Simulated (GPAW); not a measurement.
# Quasiparticle gap of MoS2 (2H monolayer) in GPAW

Aim: the G0W0 gap of MoS2 (2H monolayer) on PBE, step by step.

Program: GPAW 26.7.0. Level of theory: PBE and many-body steps on it, plane waves. Results are calculated unless marked as measured.

**What was measured.**

- Gap 2.18 ± 0.005 eV: quasiparticle gap at K, A series, from Rydberg series fit; photocurrent spectroscopy with Keldysh exciton fit; 5 K; monolayer (hBN-encapsulated monolayer phototransistor) (“Excitons, trions and Rydberg states in monolayer MoS2 revealed by low temperature photocurrent spectroscopy”, 2020, arxiv:2004.02526).

- Gap 2.3 eV: quasiparticle (electronic) gap from STS, on graphene; scanning tunnelling spectroscopy; 77 K; monolayer on graphene (“Slow cooling and efficient extraction of C-exciton hot carriers in MoS2 monolayer”, 2017, pmc:5227064).

- Gap 1.82 eV: direct optical gap from Tauc plot of absorption; UV-visible absorption, Tauc plot; monolayer (APCVD-grown monolayer) (“New insights into APCVD grown monolayer MoS2 using time-domain terahertz spectroscopy”, 2023, pmc:10011412).

- Gap 1.86 eV: optical gap, A-exciton emission from PL, monolayer; photoluminescence, 532 nm excitation; 300 K; monolayer on SiO2/Si (“A Single-Step Route to Single-Crystal Molybdenum Disulphide (MoS2) Monolayer domains”, 2019, pmc:6411997).

- Gap 2.35 eV: quasiparticle gap from STS; scanning tunneling spectroscopy; monolayer (exfoliated monolayer on few-layer hBN, back gate 50 V) on hBN (“Impact of intrinsic and extrinsic imperfections on the electronic and optical properties of MoS2”, 2019, arxiv:1905.01242).

This is a selection; 32 further reports are not listed.

**1. The starting structure**

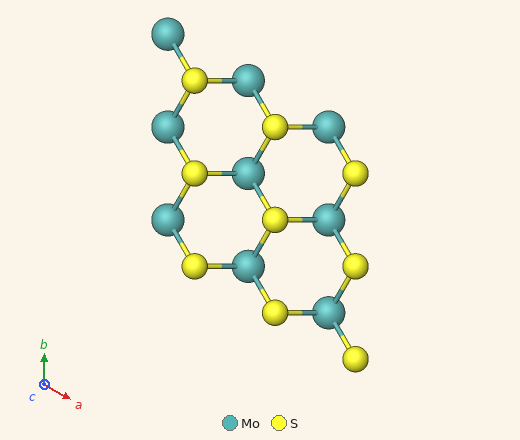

Start, viewed from above; molybdenum teal, sulfur yellow. 3×3×1 cells are drawn.

The cell holds 3 atoms: 1 Mo and 2 S. Cell: a = 3.468 Å, b = 3.468 Å, c = 14.400 Å, α = 90.0°, β = 90.0°, γ = 120.0°. Vacuum lies along c.

As a file:

```
Mo S
1.0
     3.46818    0.00000    0.00000
    -1.73409    3.00354    0.00000
     0.00000    0.00000   14.40000
Mo S
1 2
Direct
  0.33333 0.66667 0.50000
  0.66667 0.33333 0.61758
  0.66667 0.33333 0.38242
```

The start is a generated structure, not a measured one.

**2. Relaxation**

This step: GPAW 26.7.0; DFT, PBE, plane waves, PAW.

A relaxation at this level of theory: leftover forces would pass straight into the levels.

Contents of run.py:

```python
import json
import numpy as np
from gpaw.mpi import world
from ase import Atoms
from ase.constraints import FixSymmetry
from ase.filters import FrechetCellFilter
from ase.optimize import BFGS
from gpaw import GPAW, PW, FermiDirac

atoms = Atoms(['Mo', 'S', 'S'],
    cell=[[3.4681845800, 0.0000000000, 0.0000000000],
      [-1.7340922900, 3.0035359513, 0.0000000000],
      [0.0000000000, 0.0000000000, 14.4000000000]],
    scaled_positions=[[0.3333333333, 0.6666666667, 0.5000000000],
      [0.6666666667, 0.3333333333, 0.6175784361],
      [0.6666666667, 0.3333333333, 0.3824215639]],
    pbc=(True, True, False))
atoms.set_constraint(FixSymmetry(atoms))
atoms.calc = GPAW(mode=PW(550),
    xc='PBE',
    kpts={'size': (9, 9, 1), 'gamma': True},
    occupations=FermiDirac(0.02),
    convergence={'density': 1e-5},
    txt='relax.txt')
steps = []
opt = BFGS(FrechetCellFilter(atoms, mask=[1, 1, 0, 0, 0, 1]), logfile='bfgs.log')
opt.attach(lambda: steps.append([atoms.get_potential_energy(), atoms.cell[:], atoms.positions.copy(), atoms.get_forces()]))
converged = opt.run(fmax=0.03, steps=50)
res = {'converged': bool(converged), 'steps': steps, 'cell': atoms.cell[:], 'frac': atoms.get_scaled_positions()}

if world.rank == 0:
    with open('result.json', 'w') as f:
        json.dump(res, f, default=lambda x: x.tolist())
```

On the command line:

```
$ mpirun -n 8 gpaw python run.py
```

Numbers of over 12 decimals in the logs are rounded to 6 here.

The log of the run:

```text
Step     Time          Energy          fmax
BFGS:    0       -20.894374        2.869919
BFGS:    1       -21.306794        2.502652
BFGS:    2       -21.980771        1.698406
[...]
BFGS:    7       -22.117769        0.085574
BFGS:    8       -22.118227        0.012023
```

Run time: 68 s. Hardware: 8 MPI ranks of Intel Xeon Platinum 8375C at 2.90GHz (Ice Lake), shared host; peak memory 1.6 GiB.

Step by step:

```csv
step,energy less that of the first step (eV),largest force (eV/Å)
1,0.0000,2.7141
2,-0.4124,2.2397
3,-1.0864,1.6984
4,-1.1790,0.0816
5,-1.1942,0.3062
6,-1.2084,0.4046
7,-1.2192,0.2899
8,-1.2234,0.0856
9,-1.2239,0.0085
```

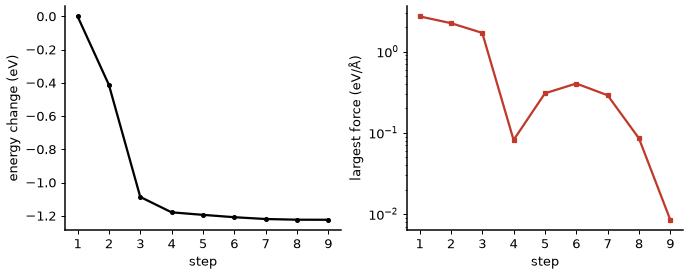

Energy and largest force along the relaxation.

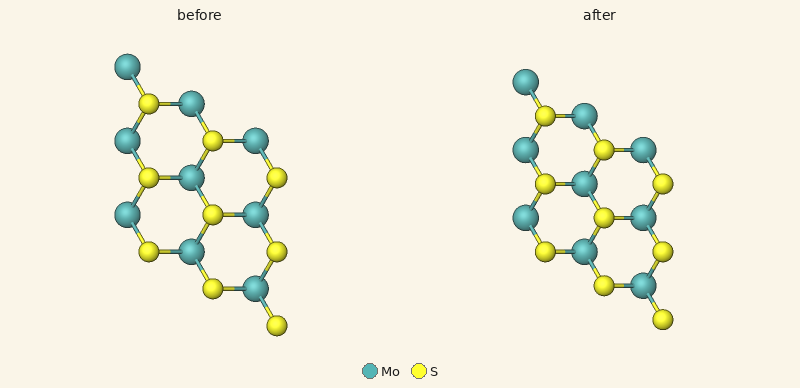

The structure before and after the relaxation, drawn at the same scale.

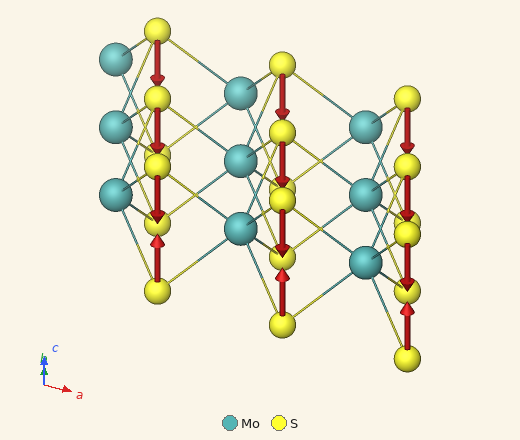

Displacements in the relaxation, exaggerated; the longest in the cell stands for 0.13 Å. 3×3×1 cells are drawn.

The atoms that moved most (Å):

```csv
atom,dx,dy,dz,length
S2,0.000,0.000,-0.130,0.130
S3,0.000,0.000,0.130,0.130
```

The relaxed structure:

```xyz
3
Lattice="3.1826 0.0000 0.0000 -1.5913 2.7562 0.0000 0.0000 0.0000 14.4000" Properties=species:S:1:pos:R:3
Mo    0.0000    1.8375    7.2000
S     1.5913    0.9187    8.7634
S     1.5913    0.9187    5.6366
```

**3. Ground state**

The ground-state density comes first.

Contents of run.py:

```python
import json
import numpy as np
from gpaw.mpi import world
from ase import Atoms
from gpaw import GPAW, PW, FermiDirac

atoms = Atoms(['Mo', 'S', 'S'],
    cell=[[3.1825805774, 0.0000000000, 0.0000000000],
      [-1.5912902887, 2.7561956296, 0.0000000000],
      [0.0000000000, 0.0000000000, 14.4000000000]],
    scaled_positions=[[0.3333333333, 0.6666666667, 0.5000000000],
      [0.6666666667, 0.3333333333, 0.6085687458],
      [0.6666666667, 0.3333333333, 0.3914312542]],
    pbc=(True, True, False))
calc = GPAW(mode=PW(450),
    xc='PBE',
    kpts={'size': (12, 12, 1), 'gamma': True},
    occupations=FermiDirac(0.001),
    nbands=-7,
    convergence={'density': 1e-6, 'bands': -3},
    maxiter=100,
    txt='gs.txt')
atoms.calc = calc
res = {'energy': atoms.get_potential_energy()}
kpts = calc.get_ibz_k_points()
res['kpts'] = kpts
res['eigenvalues'] = [calc.get_eigenvalues(kpt=k) for k in range(len(kpts))]
res['n_electrons'] = calc.get_number_of_electrons()
calc.write('gs.gpw')

if world.rank == 0:
    with open('result.json', 'w') as f:
        json.dump(res, f, default=lambda x: x.tolist())
```

On the command line:

```
$ mpirun -n 8 gpaw python run.py
```

The log of the run:

```text
__  _  _
 | _ |_)|_||  |
 |__||  | ||/\| - 26.7.0

Input parameters:
  mode=PW(ecut=450.000000),
  convergence={'density': 1e-06, 'bands': -3},
  kpts=MonkhorstPack(size=(12, 12, 1), gamma=True),
  maxiter=100,
  nbands=-7,
  occupations=Occupations(name='fermi-dirac', width=0.001, fixmagmom=False),
  xc=XC(name='PBE')
  [... matrices ...]
Diagonalizing LCAO Hamiltonian
Converting LCAO to pw mode

           S

        Mo

           S

Atoms  # Å, Bohr magnetons
|   | symbol |         x |        y |        z |    initial magnetic moments |
| 0 |     Mo | -0.000000 | 1.837464 | 7.200000 | ( 0.0000,  0.0000,  0.0000) |
| 1 |      S |  1.591290 | 0.918732 | 8.763390 | ( 0.0000,  0.0000,  0.0000) |
| 2 |      S |  1.591290 | 0.918732 | 5.636610 | ( 0.0000,  0.0000,  0.0000) |

Unit cell  # Å
| periodic |         x |        y |         z |   lengths |     angles |
|      yes |  3.182581 | 0.000000 |  0.000000 |  3.182581 |  90.000000 |
|      yes | -1.591290 | 2.756196 |  0.000000 |  3.182581 |  90.000000 |
|       no |  0.000000 | 0.000000 | 14.400000 | 14.400000 | 120.000000 |

Number of symmetries: 12
Symmetry operations  # r_c * U_cc + t_c -> r_c
|    | kind |            matrix            |
|  0 |  σ   |  1, 1, 0,  0,-1, 0,  0, 0, 1 |
|  1 |  C2  |  1, 1, 0,  0,-1, 0,  0, 0,-1 |
|  2 |  E   |  1, 0, 0,  0, 1, 0,  0, 0, 1 |
|  3 |  σ   |  1, 0, 0,  0, 1, 0,  0, 0,-1 |
|  4 |  C3  |  0, 1, 0, -1,-1, 0,  0, 0, 1 |
|  5 |  S3  |  0, 1, 0, -1,-1, 0,  0, 0,-1 |
|  6 |  σ   |  0,-1, 0, -1, 0, 0,  0, 0, 1 |
|  7 |  C2  |  0,-1, 0, -1, 0, 0,  0, 0,-1 |
|  8 |  σ   | -1, 0, 0,  1, 1, 0,  0, 0, 1 |
|  9 |  C2  | -1, 0, 0,  1, 1, 0,  0, 0,-1 |
| 10 |  C3  | -1,-1, 0,  1, 0, 0,  0, 0, 1 |
| 11 |  S3  | -1,-1, 0,  1, 0, 0,  0, 0,-1 |

BZ-sampling:
  Number of BZ points: 144
  Number of IBZ points: 19

  Monkhorst-Pack size: [12, 12, 1]
  Monkhorst-Pack shift: [0.041667, 0.041667, 0.0]

K-points  # in reciprocal-cell coordinates
|     |                                coordinates |     weight |
|   0 | ( -0.00000000,  -0.00000000,   0.00000000) | 0.00694444 |
|   1 | (  0.08333333,  -0.00000000,   0.00000000) | 0.04166667 |
|   2 | (  0.16666667,  -0.08333333,   0.00000000) | 0.04166667 |
|   3 | (  0.16666667,  -0.00000000,   0.00000000) | 0.04166667 |
|   4 | (  0.25000000,  -0.08333333,   0.00000000) | 0.08333333 |
|   5 | (  0.25000000,  -0.00000000,   0.00000000) | 0.04166667 |
|   6 | (  0.33333333,  -0.16666667,   0.00000000) | 0.04166667 |
|   7 | (  0.33333333,  -0.08333333,   0.00000000) | 0.08333333 |
|   8 | (  0.33333333,  -0.00000000,   0.00000000) | 0.04166667 |
|   9 | (  0.33333333,   0.33333333,   0.00000000) | 0.01388889 |
| ... |                                            |            |
|  18 | (  0.50000000,   0.50000000,   0.00000000) | 0.02083333 |

Plane wave coefficients: 2797
Cutoff: 450.000000 eV

Spin-components: 1 (collinear spins)
Bands:           20
Projectors:      16
Spin-degeneracy: 2
Datatype:        complex128

  Storage: CPU
  Wave functions: 17_005_760 bytes (2_125_720 per core)
  Projectors: 19_556_624 bytes (2_444_578 per core)
  [... matrices ...]
Parallelization:
  kpt:    4
  domain: 2
  band:   1

Density:
  Valence electrons: 26.0
  Components: 1
  Grid points: [16 16 72]
  Charge: 0.0  # |e|

Potential:
  Grid points: [16 16 72]

species:
  Mo:
    name:    Molybdenum
    Z:       42.0
    valence: 14
    core:    28
    charge:  0.0  # [|e|]
    compensation charges:
      type: gauss
      rc: 0.38  # [Å]
      lmax: 2
    cutoffs:
      filter: 2.16  # [Å]
      core: 1.42  # [Å]
    projectors
    | kind |    occ | energy [eV] | rcut [Å] |
    |   4s |  2.000 |     -64.307 |    1.238 |
    |   5s |  1.000 |      -4.084 |    1.238 |
    |   4p |  6.000 |     -38.491 |    1.296 |
    |   5p |  0.000 |      -1.044 |    1.296 |
    |   4d |  5.000 |      -3.754 |    1.296 |
    |    d |        |      23.458 |    1.296 |

    Using partial waves for Mo as LCAO basis

  S:
    name:    Sulfur
    Z:       16.0
    valence: 6
    core:    10
    charge:  0.0  # [|e|]
    compensation charges:
      type: gauss
      rc: 0.24  # [Å]
      lmax: 2
    cutoffs:
      filter: 1.77  # [Å]
      core: 1.66  # [Å]
    projectors
    | kind |    occ | energy [eV] | rcut [Å] |
    |   3s |  2.000 |     -17.254 |    0.974 |
    |   3p |  4.000 |      -7.008 |    0.979 |
    |    s |        |       9.957 |    0.974 |
    |    p |        |      20.203 |    0.979 |
    |    d |        |       0.000 |    0.900 |

    Using partial waves for S as LCAO basis

Reference energy: -131849.312427  # eV

eigensolver:
  PPCG
  Converge bands: -3
  niter=2

density mixing:
  MSR1-Mixer
  Pratt-step length: 0.05
  Maximum mixing coefficient: 0.75
  Old densities: 10
  SVD Regularization: 0.005
  Good broyden scale: 1.0
  Trust region scale: 1.0
  Backstep threshold: 4.0
  History deletion threshold: 6.0
  Fourier metric: weight=20.0, sigma=0.015

occupation numbers:
  Fermi-Dirac:
    width: 0.0010  # eV

poisson solver:
  ecut: 3600.000000  # eV

xc functional:
  name: PBE with 2 nearest neighbor stencil

Initialization done in: 2.843 s

convergence criteria:
- Maximum integral of absolute [dens]ity change: 1e-06 electrons / valence electron
- Maximum [total energy] change in last 3 cyles: 0.0005 eV / valence electron
- Maximum integral of absolute [eigenst]ate change: 4e-08 eV^2 / valence electron
maximum number of iterations: 100

SCF iterations
|iter     |     time |      energy | eigst |  dens |
|iter:   1|  |  -23.776532 | +0.73 |       |
|iter:   2|  |  -23.221039 | -0.85 | -0.97 |
|iter:   3|  |  -22.118594 | -0.68 | -1.04 |
|iter:   4|  |  -22.101399 | -1.86 | -1.51 |
|iter:   5|  |  -22.103243 | -2.48 | -1.81 |
|iter:   6|  |  -22.101476c| -3.03 | -2.36 |
|iter:   7|  |  -22.101404c| -4.16 | -2.89 |
|iter:   8|  |  -22.101401c| -5.27 | -3.41 |
|iter:   9|  |  -22.101401c| -6.45 | -4.25 |
|iter:  10|  |  -22.101401c| -7.35 | -4.81 |
|iter:  11|  |  -22.101401c| -8.00c| -5.61 |
|iter:  12|  |  -22.101401c| -8.34c| -6.34c|

Converged in 12 steps
SCF loop duration: 5.077 s (0.423 s/step)
Energy contributions relative to reference atoms: (reference = -131849.312427)
  [... matrices ...]
Energy contributions:
  Kinetic:          -2.491066
  Coulomb:          -4.179138
  Zero:             -0.172463
  External:          0.000000
  Xc:              -15.258734
  Entropy:          -0.000000
  Spinorbit:         0.000000
  ----------------------------
  Free energy:     -22.101401
  Extrapolated:    -22.101401

dipole moment: (0.567734, -0.327780, 0.000004)  # |e|*Ang

Fermi level: 1.281
Eigenvalues  # (at kpt = [-0.000, -0.000, 0.000])
| band index |      eig [eV] | occ [0-2] |
|          0 |       -61.165 |     2.000 |
|        ... |               |           |
|          5 |       -13.021 |     2.000 |
|          6 |        -5.803 |     2.000 |
|          7 |        -2.818 |     2.000 |
|          8 |        -2.818 |     2.000 |
|          9 |        -2.006 |     2.000 |
|         10 |        -1.715 |     2.000 |
|         11 |        -1.715 |     2.000 |
|         12 |        -0.245 |     2.000 |
|         13 |         2.515 |     0.000 |
|         14 |         2.515 |     0.000 |
|         15 |         2.760 |     0.000 |
|         16 |         2.760 |     0.000 |
|         17 |         5.062 |     0.000 |
|         18 |         5.690 |     0.000 |
|         19 |         6.030 |     0.000 |

Gap: 1.655 eV
Transition (v -> c):
  (s=0, k=0, n=12, [-0.00, -0.00, 0.00]) -> (s=0, k=9, n=13, [0.33, 0.33, 0.00])
Direct/indirect transitions are different
Direct gap: 1.666 eV
Transition at: (s=0, k=9, n=12, [0.33, 0.33, 0.00])
vacuum-level: 5.709  # V
# Writing to gs.gpw (mode='')
  [... matrices ...]
```

The job ended after 12 s (8 MPI ranks; peak memory 1.3 GiB).

This step gave:

| Quantity | Value |
| --- | --- |
| total energy | -22.10 eV |
| gap | 1.655 eV |
| k of the valence top | 0, 0, 0 |
| k of the conduction bottom | 0.3333, 0.3333, 0 |
| least direct gap | 1.666 eV |

The gap is indirect, with the least direct gap 0.011 eV higher.

**4. Empty states on the mesh, 9×9×1 mesh, 215 bands**

The sums over transitions need many empty states on a uniform mesh; this step solves for them.

Contents of run.py:

```python
import json
import numpy as np
from gpaw.mpi import world
from gpaw import GPAW

calc = GPAW('gs.gpw').fixed_density(kpts={'size': (9, 9, 1), 'gamma': True},
    parallel={'domain': 1, 'band': 1},
    txt='nscf.txt')
calc.diagonalize_full_hamiltonian(nbands=215)
calc.write('full.gpw', mode='all')
res = {}
kpts = calc.get_ibz_k_points()
res['kpts'] = kpts
res['eigenvalues'] = [calc.get_eigenvalues(kpt=k) for k in range(len(kpts))]
res['n_electrons'] = calc.get_number_of_electrons()

if world.rank == 0:
    with open('result.json', 'w') as f:
        json.dump(res, f, default=lambda x: x.tolist())
```

On the command line:

```
$ mpirun -n 8 gpaw python run.py
```

The log of the run:

```text
Diagonalizing LCAO Hamiltonian
Converting LCAO to pw mode
convergence criteria:
- Maximum integral of absolute [eigenst]ate change: 4e-08 eV^2 / valence electron
maximum number of iterations: 100

SCF iterations
|iter     |     time |      energy | eigst |  dens |
|iter:   1|  |             | +0.59 |       |
|iter:   2|  |             | -0.81 |       |
|iter:   3|  |             | -1.90 |       |
[...]
|iter:   9|  |             | -6.56 |       |
|iter:  10|  |             | -7.16 |       |
|iter:  11|  |             | -7.60c|       |
SCF steps: 11
  __  _  _
 | _ |_)|_||  |
 |__||  | ||/\| - 26.7.0

Input parameters:
  mode=PW(ecut=450.000000),
  convergence={'density': 1e-06, 'bands': -3},
  gpts=array([16, 16, 72]),
  kpts=MonkhorstPack(size=(9, 9, 1), gamma=True),
  maxiter=100,
  nbands=20,
  occupations=Occupations(name='fermi-dirac', width=0.001, fixmagmom=False),
  parallel={'domain': 1, 'band': 1},
  xc=XC(name='PBE')
Matrix size: 2797x2797
# Writing to full.gpw (mode='all')
  [... matrices ...]

timing:  # [seconds]
  Total: 42.664  # ━━━━━━━━━━━━━━━━━━━━━━━━━━━━━━━━━━━━━━━━━━━━━━━━━━━━━━━━━━
```

Elapsed: 51 s, on 8 MPI ranks; peak memory 5.1 GiB.

This step gave:

```yaml
gap: 1.655 eV
k_of_the_valence_top: 0, 0, 0
k_of_the_conduction_bottom: 0.3333, 0.3333, 0
least_direct_gap: 1.666 eV
k_points_computed: 12
lowest_point_of_the_top_converged_band_above_the_valence_top: 76.6465 eV
```

On this mesh the gap is 1.655 eV.

[end of part 1 of 2]

[Paths, hosts, dates, memory and timing lines, banners, echoed tables and standing remarks are left out of the program output.]

[Logs are printed without paths, hosts, clocks, repeated set-up lines and the standing remarks that a program may print on its own settings, such as how far it seeks lower states.]

[Runs of the session that timed out or met a known fault of the program may be left out.]

[Hosts, paths, dates, database ids (printed as entryN), source tags and the programs' standing remarks are cut or masked in the printed files.]
